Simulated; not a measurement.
Geometry relaxation, with input and output: CH₂MgOS (part 1 of 2)

- system: CH₂MgOS
- method: RKS PBE-D4/def2-SVP

Figures and captions count atoms from 1; the log counts them from 0 in places.

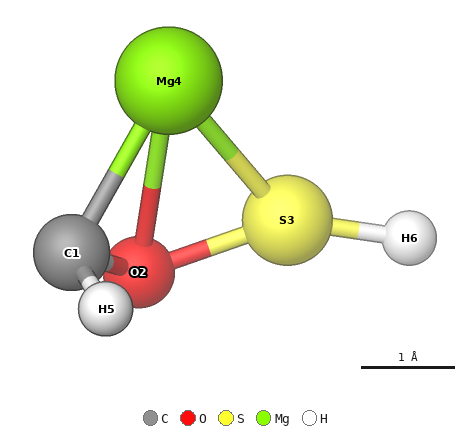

Fig. 1: The starting structure (ball-and-stick view, seen at a tilt; atoms are numbered from 1 in the order of the input). Sticks mark near contacts. Bond lengths as drawn: C–H 1.09 Å, C–Mg 2.13 Å, C–O 1.41 Å, H–S 1.36 Å, Mg–O 2.42 Å, Mg–S 2.33 Å and O–S 1.70 Å.

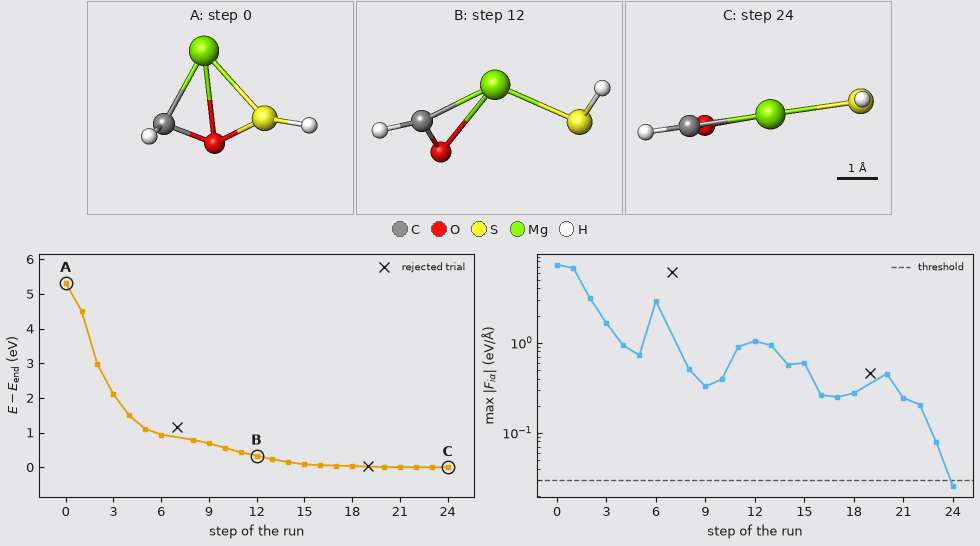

Fig. 2: Frames of the relaxation (ball-and-stick view, seen at a tilt) above the curves, on which the letters mark them (the first geometry is step 0 here and step 1 in the log).

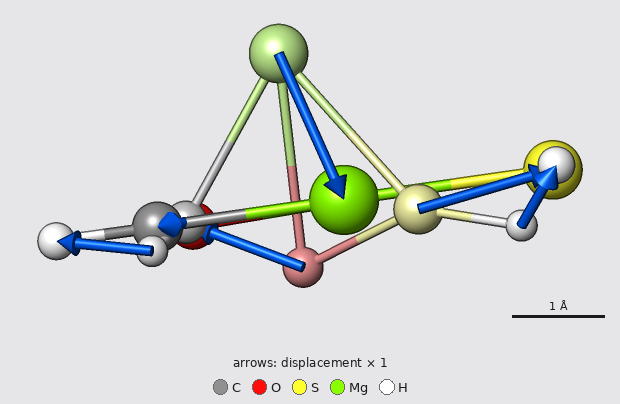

Fig. 3: Start (faint) and end (solid) with the displacements as blue arrows, at true length (ball-and-stick view, seen at a tilt). The two geometries are laid on each other by the best rigid fit. The largest move after the best rigid fit is that of Mg4, 1.78 Å. By element the largest moves are Mg 1.78 Å, S 1.55 Å, O 1.39 Å, H 1.14 Å, C 0.52 Å. Among the contacts that change: O2–S3 1.698 → 4.200 Å, O2–Mg4 2.423 → 2.115 Å, C1–O2 1.405 → 1.264 Å, C1–Mg4 2.129 → 2.072 Å. Bonds break: O2–S3 (1.70 → 4.20 Å). Among the angles that change: C1–Mg4–S3 72.4° → 177.9°, O2–Mg4–S3 41.8° → 142.7°, Mg4–C1–H5 107.7° → 170.0°. After 24 geometry steps the energy has fallen by 5.315 eV. Largest force component: 7.4 eV/Å at the start, 0.026 eV/Å at the end. The line search rejected the trial steps at points 7, 19 (counted from 0) and went back. (Atoms are counted from 1 in the order of the input.)

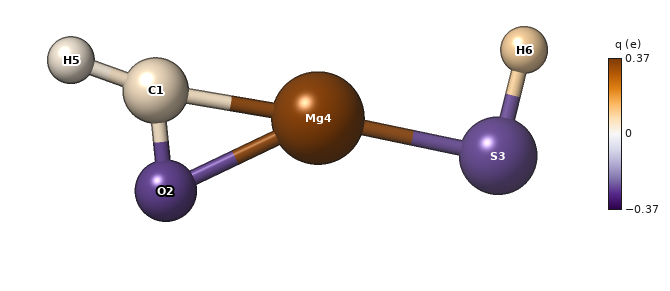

Fig. 4: Mulliken charges, as the colour of each atom (ball-and-stick view, seen on its broad side; atoms are numbered from 1 in the order of the input). By element: C +0.05, O −0.27, S −0.27, Mg +0.35 and H +0.03 to +0.10 e.

These pictures come from the run below.

Input file:
```yaml
crystal:
  periodic: [false, false, false]
  atoms:
    - {symbol: C, position_ang: [0.096198, 0.660342, 0.017499]}
    - {symbol: O, position_ang: [0.175677, -0.445280, 0.880952]}
    - {symbol: S, position_ang: [0.133772, -1.976859, 0.150036]}
    - {symbol: Mg, position_ang: [-1.278162, -0.563618, -1.053761]}
    - {symbol: H, position_ang: [0.991575, 0.776422, -0.601878]}
    - {symbol: H, position_ang: [0.616314, -3.243361, 0.037220]}
basis:
  gaussian: {orbitals: def2-SVP}
hamiltonian: {xc: pbe, dispersion: d4}
relax: {f_tol: 0.03, max_steps: 250}
```

Launched with:
```bash
dft run in.yaml --threads 2 --pin off --events-out ev --progress --plain --max-ram 4352MiB
```

The program's output:
```
Functional definition: PBE
  name "PBE"
  cite "Perdew, Burke & Ernzerhof, Phys. Rev. Lett. 77, 3865 (1996) doi:10.1103/PhysRevLett.77.3865"
  parent pbe
  parameter kappa = 0.804
  parameter beta = 0.06672455060314922
  exchange = pbe_x(kappa = kappa, mu = beta*pi^2/3)
  correlation = pbe_c(beta = beta)
801 factors; their error is unknown
mean field evaluation 1: about -19356.1684 eV, gradient 6.9e1 eV
mean field evaluation 2: about -19107.8674 eV, gradient 2.5e2 eV
mean field evaluation 4: about -19356.1457 eV, gradient 7.7e1 eV
mean field evaluation 8: about -19372.1184 eV, gradient 1.2e-1 eV
mean field -19372.11849964 eV, -711.9122239681 hartree, gradient 8.1e-6 eV, S^2 0.000000; 0 other end points of the search recorded, 0 dependent functions left out
the calculation of the forces begins
reference -19372.11854138 eV, -711.9122255020 hartree; 22, 22 occupied and 52, 52 virtual orbitals, 801 factors
relax step   1: F+E_penalty+E_count = -19372.24990500 eV  Δ(F+E_penalty+E_count) = +0.000e0 eV  max|allowed force component| = 7.372e0 eV/Å  Δτ_max = 0.0000 Å  (46 SCF iters, accepted)
these checks for a lower state are left out or cut short: starts, cluster_reference, orbital_swaps, neighbouring_geometries, increment
801 factors; their error is unknown
mean field evaluation 16: about -19372.9276 eV, gradient 1.0e-1 eV
mean field -19372.92759087 eV, -711.9419575224 hartree, gradient 1.5e-5 eV, S^2 0.000000; 0 other end points of the search recorded, 0 dependent functions left out
[... from here on the field's lines of each further geometry are left out, up to the last ...]
relax step   2: F+E_penalty+E_count = -19373.05682786 eV  Δ(F+E_penalty+E_count) = -8.069e-1 eV  max|allowed force component| = 6.726e0 eV/Å  Δτ_max = 0.1945 Å  (39 SCF iters, accepted)
relax step   3: F+E_penalty+E_count = -19374.59498112 eV  Δ(F+E_penalty+E_count) = -1.538e0 eV  max|allowed force component| = 3.119e0 eV/Å  Δτ_max = 0.1947 Å  (39 SCF iters, accepted)
relax step   4: F+E_penalty+E_count = -19375.46286716 eV  Δ(F+E_penalty+E_count) = -8.679e-1 eV  max|allowed force component| = 1.655e0 eV/Å  Δτ_max = 0.1980 Å  (39 SCF iters, accepted)
relax step   5: F+E_penalty+E_count = -19376.07167609 eV  Δ(F+E_penalty+E_count) = -6.088e-1 eV  max|allowed force component| = 9.399e-1 eV/Å  Δτ_max = 0.2000 Å  (37 SCF iters, accepted)
relax step   6: F+E_penalty+E_count = -19376.45737804 eV  Δ(F+E_penalty+E_count) = -3.857e-1 eV  max|allowed force component| = 7.263e-1 eV/Å  Δτ_max = 0.1997 Å  (36 SCF iters, accepted)
relax step   7: F+E_penalty+E_count = -19376.62212460 eV  Δ(F+E_penalty+E_count) = -1.647e-1 eV  max|allowed force component| = 2.897e0 eV/Å  Δτ_max = 0.1952 Å  (36 SCF iters, accepted)
relax step   8: F+E_penalty+E_count = -19376.39243231 eV  Δ(F+E_penalty+E_count) = +2.297e-1 eV  max|allowed force component| = 6.096e0 eV/Å  Δτ_max = 0.1924 Å  (36 SCF iters, rejected (line search))
relax step   9: F+E_penalty+E_count = -19376.77135313 eV  Δ(F+E_penalty+E_count) = -1.492e-1 eV  max|allowed force component| = 5.096e-1 eV/Å  Δτ_max = 0.0933 Å  (30 SCF iters, accepted)
relax step  10: F+E_penalty+E_count = -19376.87580462 eV  Δ(F+E_penalty+E_count) = -1.045e-1 eV  max|allowed force component| = 3.263e-1 eV/Å  Δτ_max = 0.0986 Å  (31 SCF iters, accepted)
relax step  11: F+E_penalty+E_count = -19377.00229945 eV  Δ(F+E_penalty+E_count) = -1.265e-1 eV  max|allowed force component| = 3.932e-1 eV/Å  Δτ_max = 0.1462 Å  (31 SCF iters, accepted)
relax step  12: F+E_penalty+E_count = -19377.13256856 eV  Δ(F+E_penalty+E_count) = -1.303e-1 eV  max|allowed force component| = 9.051e-1 eV/Å  Δτ_max = 0.1950 Å  (36 SCF iters, accepted)
relax step  13: F+E_penalty+E_count = -19377.23007461 eV  Δ(F+E_penalty+E_count) = -9.751e-2 eV  max|allowed force component| = 1.040e0 eV/Å  Δτ_max = 0.1952 Å  (35 SCF iters, accepted)
relax step  14: F+E_penalty+E_count = -19377.33621489 eV  Δ(F+E_penalty+E_count) = -1.061e-1 eV  max|allowed force component| = 9.344e-1 eV/Å  Δτ_max = 0.1944 Å  (34 SCF iters, accepted)
relax step  15: F+E_penalty+E_count = -19377.41775634 eV  Δ(F+E_penalty+E_count) = -8.154e-2 eV  max|allowed force component| = 5.692e-1 eV/Å  Δτ_max = 0.1999 Å  (30 SCF iters, accepted)
relax step  16: F+E_penalty+E_count = -19377.48163675 eV  Δ(F+E_penalty+E_count) = -6.388e-2 eV  max|allowed force component| = 5.975e-1 eV/Å  Δτ_max = 0.1948 Å  (34 SCF iters, accepted)
relax step  17: F+E_penalty+E_count = -19377.50543333 eV  Δ(F+E_penalty+E_count) = -2.380e-2 eV  max|allowed force component| = 2.634e-1 eV/Å  Δτ_max = 0.1463 Å  (29 SCF iters, accepted)
relax step  18: F+E_penalty+E_count = -19377.52004300 eV  Δ(F+E_penalty+E_count) = -1.461e-2 eV  max|allowed force component| = 2.485e-1 eV/Å  Δτ_max = 0.0812 Å  (28 SCF iters, accepted)
relax step  19: F+E_penalty+E_count = -19377.53351598 eV  Δ(F+E_penalty+E_count) = -1.347e-2 eV  max|allowed force component| = 2.755e-1 eV/Å  Δτ_max = 0.0736 Å  (28 SCF iters, accepted)
relax step  20: F+E_penalty+E_count = -19377.51955272 eV  Δ(F+E_penalty+E_count) = +1.396e-2 eV  max|allowed force component| = 4.638e-1 eV/Å  Δτ_max = 0.1738 Å  (34 SCF iters, rejected (line search))
relax step  21: F+E_penalty+E_count = -19377.55899697 eV  Δ(F+E_penalty+E_count) = -2.548e-2 eV  max|allowed force component| = 4.515e-1 eV/Å  Δτ_max = 0.0869 Å  (28 SCF iters, accepted)
relax step  22: F+E_penalty+E_count = -19377.56123930 eV  Δ(F+E_penalty+E_count) = -2.242e-3 eV  max|allowed force component| = 2.438e-1 eV/Å  Δτ_max = 0.0636 Å  (29 SCF iters, accepted)
relax step  23: F+E_penalty+E_count = -19377.56385101 eV  Δ(F+E_penalty+E_count) = -2.612e-3 eV  max|allowed force component| = 2.059e-1 eV/Å  Δτ_max = 0.0526 Å  (28 SCF iters, accepted)
relax step  24: F+E_penalty+E_count = -19377.56466784 eV  Δ(F+E_penalty+E_count) = -8.168e-4 eV  max|allowed force component| = 7.874e-2 eV/Å  Δτ_max = 0.0192 Å  (29 SCF iters, accepted)
the calculation of the forces begins
reference -19377.47268743 eV, -712.1089867403 hartree; 22, 22 occupied and 52, 52 virtual orbitals, 801 factors
relax step  25: F+E_penalty+E_count = -19377.56485634 eV  Δ(F+E_penalty+E_count) = -1.885e-4 eV  max|allowed force component| = 2.585e-2 eV/Å  Δτ_max = 0.0077 Å  (30 SCF iters, accepted)
801 factors; their error is unknown
mean field -19377.47264060 eV, -712.1089850194 hartree, gradient 1.2e-5 eV, S^2 0.000000; 1 other end points of the search recorded, 0 dependent functions left out
the calculation of the forces begins
reference -19377.47268743 eV, -712.1089867403 hartree; 22, 22 occupied and 52, 52 virtual orbitals, 801 factors
Total energy: -19377.56490317 eV, -712.1123756063 hartree
Atom 0 at     0.285820     0.868677    -0.350981 Å, force     0.001038     0.005953     0.025849 eV/Å
Atom 1 at     0.222727     0.740588     0.904847 Å, force     0.000620    -0.003535    -0.023801 eV/Å
Atom 2 at    -0.140187    -3.421161     0.468885 Å, force     0.000257     0.002100    -0.002229 eV/Å
Atom 3 at     0.085616    -1.164138    -0.003899 Å, force     0.000221     0.010617     0.001655 eV/Å
Atom 4 at     0.399178     1.929754    -0.732570 Å, force    -0.002471    -0.017629    -0.001694 eV/Å
Atom 5 at    -0.117780    -3.746075    -0.856212 Å, force     0.000336     0.002495     0.000220 eV/Å
Dipole moment:     0.040464     0.277669    -0.371121 e Å
```

Trajectory as extended XYZ (Å, eV, eV/Å), 25 frames, from step=1 to step=25:
```
6
Properties=species:S:1:pos:R:3:forces:R:3 step=1 energy=-19372.24991
C     0.0962    0.6603    0.0175   -0.4645  -2.2194   1.6908
O     0.1757   -0.4453    0.8810    0.4871   7.3723   1.5618
S     0.1338   -1.9769    0.1500   -0.5758  -4.4187  -2.4049
Mg   -1.2782   -0.5636   -1.0538   -0.9905   0.2654  -0.7161
H     0.9916    0.7764   -0.6019    0.8780   0.4266  -0.1996
H     0.6163   -3.2434    0.0372    0.6658  -1.4262   0.0680
6
Properties=species:S:1:pos:R:3:forces:R:3 step=2 energy=-19373.05683
C     0.0737    0.6376   -0.0286    1.3088  -2.1654   1.5828
O     0.2577   -0.3972    0.8512   -0.5065   6.7258   0.2494
S     0.1073   -2.0408    0.1389    0.0735  -4.1493  -1.5056
Mg   -1.3571   -0.5904   -1.0787   -0.3155   0.0705  -0.1444
H     1.0511    0.9459   -0.5274   -0.4982   0.1475   0.0772
H     0.6027   -3.3475    0.0746   -0.0622  -0.6292  -0.2595
6
Properties=species:S:1:pos:R:3:forces:R:3 step=3 energy=-19374.59498
C     0.0907    0.6271   -0.0288    1.2195  -0.2184  -0.3909
O     0.2433   -0.2042    0.8727   -0.5654   3.1189   1.4420
S     0.1089   -2.1470    0.1165    0.7889  -3.0172  -0.7268
Mg   -1.3782   -0.6060   -1.0733   -0.0577  -0.3643   0.0887
H     1.0694    0.9973   -0.5085   -0.5887   0.4036   0.0382
H     0.6013   -3.4595    0.0515   -0.7967   0.0775  -0.4512
6
Properties=species:S:1:pos:R:3:forces:R:3 step=4 energy=-19375.46287
C     0.1149    0.6370   -0.0571    0.6050  -0.4428  -0.2762
O     0.2076   -0.0292    0.9582   -0.3587   1.6551   0.7369
S     0.1474   -2.2507    0.0970    0.3185  -0.6324  -0.2428
Mg   -1.3680   -0.6515   -1.0559    0.3138  -0.5734   0.2580
H     1.0772    1.0465   -0.5142   -0.3028   0.4189   0.0155
H     0.5564   -3.5445    0.0021   -0.5758  -0.4253  -0.4914
```

Cost: a run of the calculation behind this (6 atoms in its input) took 35 s of wall time on 2 threads of Arm Neoverse V1. The host was shared, and the program was a development build.
